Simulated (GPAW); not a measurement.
# A GW run on CaAlSiH (P3m1) in GPAW, with inputs changed

What do changed inputs do to GW on CaAlSiH (P3m1)?

Program: GPAW 26.7.0. Level of theory: LDA and many-body steps on it, plane waves. Results are calculated unless marked as measured.

### Step 1. Starting point

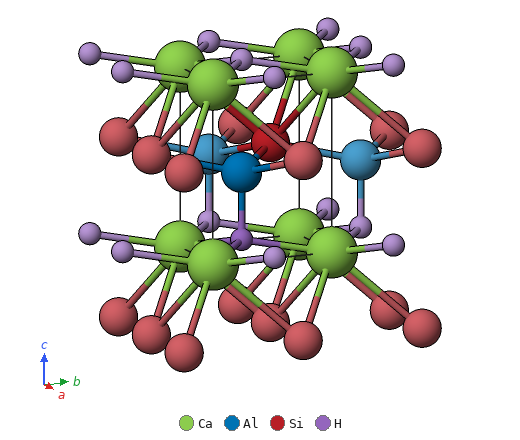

The cell as given, slightly off an axis (calcium green, aluminium blue, silicon red, hydrogen purple). Some periodic images of atoms are drawn too.

As a file:

```
Ca Al Si H
1.0
     4.14328    0.00000    0.00000
    -2.07164    3.58819    0.00000
     0.00000    0.00000    4.69823
Ca Al Si H
1 1 1 1
Direct
  0.00000 0.00000 0.99992
  0.66667 0.33333 0.45711
  0.33333 0.66667 0.56589
  0.66667 0.33333 0.08378
```

The cell and positions are those that the Materials Project relaxed with its own functionals (PBE, PBE+U or r2SCAN), kept fixed.

### Step 2. Base

This step: GPAW 26.7.0; G0W0 on LDA, plane waves, PAW.

Now the one-shot GW correction: screening in the RPA, then the self-energy of the levels asked for.

Input file run.py:

```python
import json
import numpy as np
from gpaw.mpi import world
from gpaw.response.g0w0 import G0W0

gw = G0W0('full.gpw',
    filename='gw',
    kpts=[0, 1, 2],
    bands=(7, 11),
    ecut=39,
    nbands=38,
    integrate_gamma='WS',
    ppa=True)
gw.calculate()
res = {mode: {k: v for k, v in r.items() if k != 'sigma_eskwn'}
       for mode, r in gw.all_results.items()}

if world.rank == 0:
    with open('result.json', 'w') as f:
        json.dump(res, f, default=lambda x: x.tolist())
```

Command:

```console
$ mpirun -n 4 gpaw python run.py
```

Numbers of over 12 decimals in the logs are rounded to 6 here.

What it wrote:

```text
Using integrator: PointIntegrator
FrequencyGridDescriptor(from 0.000+0.000j to 0.000+27.211j eV, 2 points)
Nonperiodic BCs:  [False False False]
Using integrator: PointIntegrator
FrequencyGridDescriptor(from 0.000+0.000j to 0.000+27.211j eV, 2 points)
Nonperiodic BCs:  [False False False]
  ___  _ _ _
 |   || | | |
 | | || | | |
 |__ ||_____|
 |___|

BZ k-points: Symmetries present (total): 6

  [... matrices ...]
18 k-points: 3 x 3 x 2 Monkhorst-Pack grid + [0.000000,0.000000,1/4]
6 k-points in the irreducible part of the Brillouin zone
       k-points in crystal coordinates                weights
   0:     0.00000000    0.00000000    0.00000000          1/18
   1:     0.00000000    0.00000000    0.50000000          1/18
   2:     0.33333333    0.00000000    0.00000000          6/18
   3:     0.33333333    0.00000000    0.50000000          6/18
   4:     0.33333333    0.33333333    0.00000000          2/18
   5:     0.33333333    0.33333333    0.50000000          2/18

Distributing spins, k-points and bands (1 x 3 x 4) over 4 processes
Number of blocks: 1

Quasi particle states:
k-points (IBZ indices): [0, 1, 2]
Band range: (7, 11)
  [... matrices ...]
Computational parameters:
Plane wave cut-off: 39 eV
Number of bands: 38
Coulomb cutoff: None
Broadening: 0.1 eV

fxc modes: GW
Kernel: RPA
Using Godby-Needs plasmon-pole approximation:
  Fitting energy: i*E0, E0 = 1.000 Hartree
Summing all q:

Calculating screened Coulomb potential
No Coulomb truncation
FrequencyGridDescriptor(from 0.000+0.000j to 0.000+27.211j eV, 2 points)
Removing empty qpoint cache files...

Calculating chi0 body with:
    Ground state adapter containing:
    Number of spins: 1
    Number of kpoints: 18
    Number of irreducible kpoints: 6
    Number of completely occupied states: 9
    Number of partially occupied states: 9
    Occupied states memory: 2.1357421875 M / cpu

    Linear response parametrization:
    q_c: [0.0, 0.0, 0.0]
    Number of frequency points: 2
    Planewave cutoff: 39.0
    Number of bands: 38
    Number of planewaves: 41
    Broadening (eta): 1e-06
    comm.size: 4
    kncomm.size: 4
    blockcomm.size: 1

    Memory estimate of potentially large arrays:
        chi0_wGG: 0.051300 M / cpu
Integrating chi0 body.

Symmetries of q_c:
    Direct symmetries (Uq -> q): 6
    Indirect symmetries (TUq -> q): 6
In total 12 allowed symmetries.

  [... matrices ...]
6 groups of equivalent kpoints. 66.666667% reduction.

Integral kind: response function
Integrating chi0 head and wings.

Symmetries of q_c:
    Direct symmetries (Uq -> q): 6
    Indirect symmetries (TUq -> q): 6
In total 12 allowed symmetries.

  [... matrices ...]
6 groups of equivalent kpoints. 66.666667% reduction.

Integral kind: response function wings

Calculating chi0 body with:
    Ground state adapter containing:
    Number of spins: 1
    Number of kpoints: 18
    Number of irreducible kpoints: 6
    Number of completely occupied states: 9
    Number of partially occupied states: 9
    Occupied states memory: 2.1357421875 M / cpu

[... the further q-points ...]

Results:
f:      Occupation numbers
eps:     KS-eigenvalues [eV]
vxc:     KS vxc [eV]
exx:     Exact exchange [eV]
sigma:   Self-energies [eV]
dsigma:  Self-energy derivatives
Z:       Renormalization factors
qp:      QP-energies [eV]

k-point 0 (0): (0.000, 0.000, 0.000)                GW
band       f     eps     vxc     exx   sigma  dsigma       Z      qp
                                                                   GW
   7   1.000   4.304 -12.286 -13.532   1.756  -0.295   0.772   4.697
   8   1.000   4.304 -12.286 -13.532   1.756  -0.295   0.772   4.697
   9   0.000   6.671 -11.703  -6.899  -3.607  -0.283   0.779   7.604
  10   0.000   7.769 -11.337  -6.426  -3.685  -0.286   0.778   8.723

k-point 1 (1): (0.000, 0.000, 0.500)                GW
band       f     eps     vxc     exx   sigma  dsigma       Z      qp
                                                                   GW
   7   1.000   4.770 -12.549 -13.874   1.800  -0.294   0.773   5.138
   8   1.000   5.264 -11.646 -12.657   1.387  -0.283   0.779   5.557
[...]
k-point 2 (2): (0.333, 0.000, 0.000)                GW
band       f     eps     vxc     exx   sigma  dsigma       Z      qp
                                                                   GW
[...]
8   1.000   3.955 -11.126 -12.137   1.417  -0.300   0.769   4.267
   9   0.000   5.856 -10.992  -6.589  -3.331  -0.278   0.783   6.695
  10   0.000   7.249 -11.548  -6.667  -3.638  -0.279   0.782   8.222
```

Run time: 8.2 s. Hardware: 4 MPI ranks of Arm Neoverse V1, shared host; peak memory 1.2 GiB.

This step gave:

```yaml
g0w0_gap_on_the_points_computed: 1.139 eV
least_direct_g0w0_gap_on_the_computed_points: 2.281 eV
z_at_the_valence_top: 0.7791
z_at_the_conduction_bottom: 0.7827
starting_gap_on_the_mesh: 0.5925 eV
k_of_the_valence_top: 0, 0, 0.5
k_of_the_conduction_bottom: 0.3333, 0, 0
```

The gap on the mesh goes from 0.59 eV to 1.14 eV, a correction of +0.55 eV.

### Step 3. Treatment of q = 0

run.py, as its differences from that of step 2:

```diff
@@ -9,5 +9,5 @@
     bands=(7, 11),
-    ecut=39,
-    nbands=38,
-    integrate_gamma='WS',
+    ecut=52,
+    nbands=59,
+    integrate_gamma='sphere',
     ppa=True)
```

Command:

```console
$ mpirun -n 4 gpaw python run.py
```

What it wrote:

```text
Using integrator: PointIntegrator
FrequencyGridDescriptor(from 0.000+0.000j to 0.000+27.211j eV, 2 points)
Nonperiodic BCs:  [False False False]
Using integrator: PointIntegrator
FrequencyGridDescriptor(from 0.000+0.000j to 0.000+27.211j eV, 2 points)
Nonperiodic BCs:  [False False False]
  ___  _ _ _
 |   || | | |
 | | || | | |
 |__ ||_____|
 |___|

BZ k-points: Symmetries present (total): 6

  [... matrices ...]
18 k-points: 3 x 3 x 2 Monkhorst-Pack grid + [0.000000,0.000000,1/4]
6 k-points in the irreducible part of the Brillouin zone
       k-points in crystal coordinates                weights
   0:     0.00000000    0.00000000    0.00000000          1/18
   1:     0.00000000    0.00000000    0.50000000          1/18
   2:     0.33333333    0.00000000    0.00000000          6/18
   3:     0.33333333    0.00000000    0.50000000          6/18
   4:     0.33333333    0.33333333    0.00000000          2/18
   5:     0.33333333    0.33333333    0.50000000          2/18

Distributing spins, k-points and bands (1 x 3 x 4) over 4 processes
Number of blocks: 1

Quasi particle states:
k-points (IBZ indices): [0, 1, 2]
Band range: (7, 11)
  [... matrices ...]
Computational parameters:
Plane wave cut-off: 52 eV
Number of bands: 59
Coulomb cutoff: None
Broadening: 0.1 eV

fxc modes: GW
Kernel: RPA
Using Godby-Needs plasmon-pole approximation:
  Fitting energy: i*E0, E0 = 1.000 Hartree
Summing all q:

Calculating screened Coulomb potential
No Coulomb truncation
FrequencyGridDescriptor(from 0.000+0.000j to 0.000+27.211j eV, 2 points)
Removing empty qpoint cache files...

Calculating chi0 body with:
    Ground state adapter containing:
    Number of spins: 1
    Number of kpoints: 18
    Number of irreducible kpoints: 6
    Number of completely occupied states: 9
[...]
Memory estimate of potentially large arrays:
        chi0_wGG: 0.106232 M / cpu
Integrating chi0 body.

Symmetries of q_c:
    Direct symmetries (Uq -> q): 6
    Indirect symmetries (TUq -> q): 6
In total 12 allowed symmetries.

  [... matrices ...]
6 groups of equivalent kpoints. 66.666667% reduction.

Integral kind: response function
Integrating chi0 head and wings.

Symmetries of q_c:
    Direct symmetries (Uq -> q): 6
    Indirect symmetries (TUq -> q): 6
In total 12 allowed symmetries.

  [... matrices ...]
6 groups of equivalent kpoints. 66.666667% reduction.

Integral kind: response function wings

Calculating chi0 body with:
    Ground state adapter containing:
    Number of spins: 1
    Number of kpoints: 18
    Number of irreducible kpoints: 6
    Number of completely occupied states: 9
    Number of partially occupied states: 9
    Occupied states memory: 2.1357421875 M / cpu

[... the further q-points ...]

Results:
f:      Occupation numbers
eps:     KS-eigenvalues [eV]
vxc:     KS vxc [eV]
exx:     Exact exchange [eV]
sigma:   Self-energies [eV]
dsigma:  Self-energy derivatives
Z:       Renormalization factors
qp:      QP-energies [eV]

k-point 0 (0): (0.000, 0.000, 0.000)                GW
band       f     eps     vxc     exx   sigma  dsigma       Z      qp
                                                                   GW
   7   1.000   4.304 -12.286 -13.532   1.375  -0.296   0.772   4.404
   8   1.000   4.304 -12.286 -13.532   1.375  -0.296   0.772   4.404
   9   0.000   6.671 -11.703  -6.899  -3.845  -0.283   0.780   7.419
[...]
k-point 1 (1): (0.000, 0.000, 0.500)                GW
band       f     eps     vxc     exx   sigma  dsigma       Z      qp
                                                                   GW
[...]
k-point 2 (2): (0.333, 0.000, 0.000)                GW
band       f     eps     vxc     exx   sigma  dsigma       Z      qp
                                                                   GW
[...]
9   0.000   5.856 -10.992  -6.589  -3.560  -0.276   0.783   6.517
  10   0.000   7.249 -11.548  -6.667  -3.890  -0.277   0.783   8.025
```

The job ended after 10 s (4 MPI ranks; peak memory 1.2 GiB).

This step gave:

```
G0W0 gap on the points computed              : 1.193 eV
least direct G0W0 gap on the computed points : 2.330 eV
Z at the valence top                         : 0.7779
Z at the conduction bottom                   : 0.7835
starting gap on the mesh                     : 0.5925 eV
k of the valence top                         : 0, 0, 0.5
k of the conduction bottom                   : 0.3333, 0, 0
```

Against G0W0 in GPAW (3×3×2 mesh, 38 bands, screening to 39 eV, Godby-Needs plasmon pole), the gap moves by +0.055 eV.

### Step 4. Correction for sheets without truncation

run.py, as its differences from that of step 3:

```diff
@@ -12,3 +12,4 @@
     integrate_gamma='sphere',
-    ppa=True)
+    ppa=True,
+    q0_correction=True)
 gw.calculate()
```

Command:

```console
$ mpirun -n 4 gpaw python run.py
```

What it wrote:

```text
Using integrator: PointIntegrator
FrequencyGridDescriptor(from 0.000+0.000j to 0.000+27.211j eV, 2 points)
Nonperiodic BCs:  [False False False]
Using integrator: PointIntegrator
FrequencyGridDescriptor(from 0.000+0.000j to 0.000+27.211j eV, 2 points)
Nonperiodic BCs:  [False False False]

--- the script ended with ---
AssertionError
```

Run time: 13 s. Hardware: 4 MPI ranks; peak memory 0.56 GiB.

The run stopped with an error after 13 s.

The fault put into this input: correction for sheets without truncation.

### Step 5. The runs together

Times are wall times on 4 MPI ranks of Arm Neoverse V1, shared host, good to a factor of about two.

| run | mesh | bands | screening cutoff (eV) | DFT gap (eV) | gap on the mesh (eV) | direct (eV) | time |
| --- | --- | --- | --- | --- | --- | --- | --- |
| base | 3×3×2 | 38 | 39 | 0.593 | 1.139 | 2.281 | 8.2 s |
| treatment of q = 0 | 3×3×2 | 59 | 52 | 0.593 | 1.193 | 2.330 | 10 s |

### Step 6. Results

```
base               : 1.139 eV
treatment of q = 0 : 1.193 eV
known limits       : not at the basis limit; coarse k mesh
```

Treatment of q = 0: +0.055 eV against base (keys changed: ecut_chi, nbands and integrate_gamma; the shift is their joint effect). Bands and cutoff are finite, so the gap is not at the basis limit. The miss can reach some tenths of an eV and take either sign; the mesh is an error of its own. These stock PAW sets were not made for GW. In the G0W0 runs levels were corrected at 3 k points alone, so a gap called «on the mesh» is the least over those, and an edge elsewhere would be missed. A denser mesh or path gives a starting gap of 0.26 eV: the GW mesh misses a band edge, so its gaps are not the fundamental one. The 3×3×2 mesh is coarse for this cell, which bears on the long-range parts of exchange and screening.

[Paths, hosts, dates, memory and timing lines, banners, echoed tables and standing remarks are left out of the program output.]

[Logs are printed without paths, hosts, clocks, repeated set-up lines and the standing remarks that a program may print on its own settings, such as how far it seeks lower states.]

[Runs of the session that timed out or met a known fault of the program may be left out.]

[Hosts, paths, dates, database ids (printed as entryN), source tags and the programs' standing remarks are cut or masked in the printed files.]
